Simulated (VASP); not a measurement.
## ZnS (Wurtzite-2H): pressure against volume scale, fitted and tested on a withheld row

The database entry behind the starting cell has ideal inner coordinates that were not refined, so it need not match the best structure at ambient conditions.

System: ZnS (Wurtzite-2H), 2 Zn and 2 S in the cell, space group P6_3mc. From the study “ZnS (Wurtzite-2H): structure and properties in VASP”.

Method: LDA; plane waves and PAW (Zn, S) (VASP 6.6.1). Settings shared by all rows: PAW datasets (Zn, S), PAW release LDA 64, 6×6×3 k-mesh, ENCUT 400 eV, ISMEAR 0, SIGMA 0.05 eV. Semilocal functionals usually underestimate gaps. No search among competing phases was made, and a listed structure need not be the one stable at ambient conditions. All values are for a static lattice at zero temperature.

The table, with one value held back:

| volume scale | pressure (GPa) |
| --- | --- |
| 0.94 | 6.23 |
| 0.96 | 3.90 |
| 0.98 | 1.83 |
| 1 | -0.01 |
| 1.02 | -1.66 |
| 1.04 | ? |
| 1.06 | -4.46 |

Q: Choose a law, fit it, and give the withheld pressure (volume scale = 1.04).

**Law.** The bulk modulus is B = −dP/d ln V, and it changes with volume, so the pressure is fitted as a parabola in u = ln(V/1). In symbols, P = c0 + c1 u + c2 u², with pressure in GPa.

**Fit.** Least squares on 6 rows gives c0 = -0.016972, c1 = -88.038 and c2 = 204.861.

| volume scale | u | computed | fit | computed − fit |
| --- | --- | --- | --- | --- |
| 0.94 | -0.061875 | 6.23 | 6.215 | 0.015 |
| 0.96 | -0.040822 | 3.90 | 3.918 | -0.018 |
| 0.98 | -0.020203 | 1.83 | 1.845 | -0.015 |
| 1 | 0 | -0.01 | -0.017 | 0.007 |
| 1.02 | 0.019803 | -1.66 | -1.680 | 0.020 |
| 1.06 | 0.058269 | -4.46 | -4.451 | -0.009 |

At V = 1, where u = 0, the slope gives B = −dP/d ln V = 88 GPa. The fit crosses zero pressure at u = -1.9e-4, V = 0.9998.

Shape and fractional positions are held, so this modulus can lie above that of a cell free to relax.

**Prediction.** At volume scale = 1.04, u = 0.039221, so the law predicts -3.155 GPa. The computed value is -3.14 GPa, 0.015 above the prediction (0.5 % of it). The row lies between fitted rows, so this is an interpolation. The miss is about equal to the rms residual of the fit, 0.015.

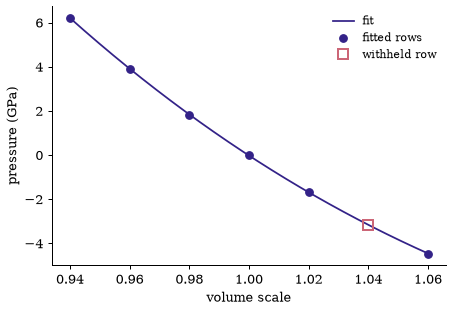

The rows, the fitted law and the withheld row.

Measured cost of this study's runs, whether or not they are used above (VASP, SCF, LDA, ZnS, 4 atoms, k-mesh 6×6×3, cutoff 400 eV): 7 runs, 2.4 to 4.2 s each, on 4 MPI ranks of Intel Xeon 6975P-C (Granite Rapids), shared host.

[Hosts, paths, dates, database ids (printed as entryN), source tags and the programs' standing remarks are cut or masked in the printed files.]

[A measured line is paired with the nearest computed mode of its activity, which favours agreement.]

[In band tables of VASP the shares of atoms and orbitals are scaled to a sum of 1 inside the atoms' spheres.]
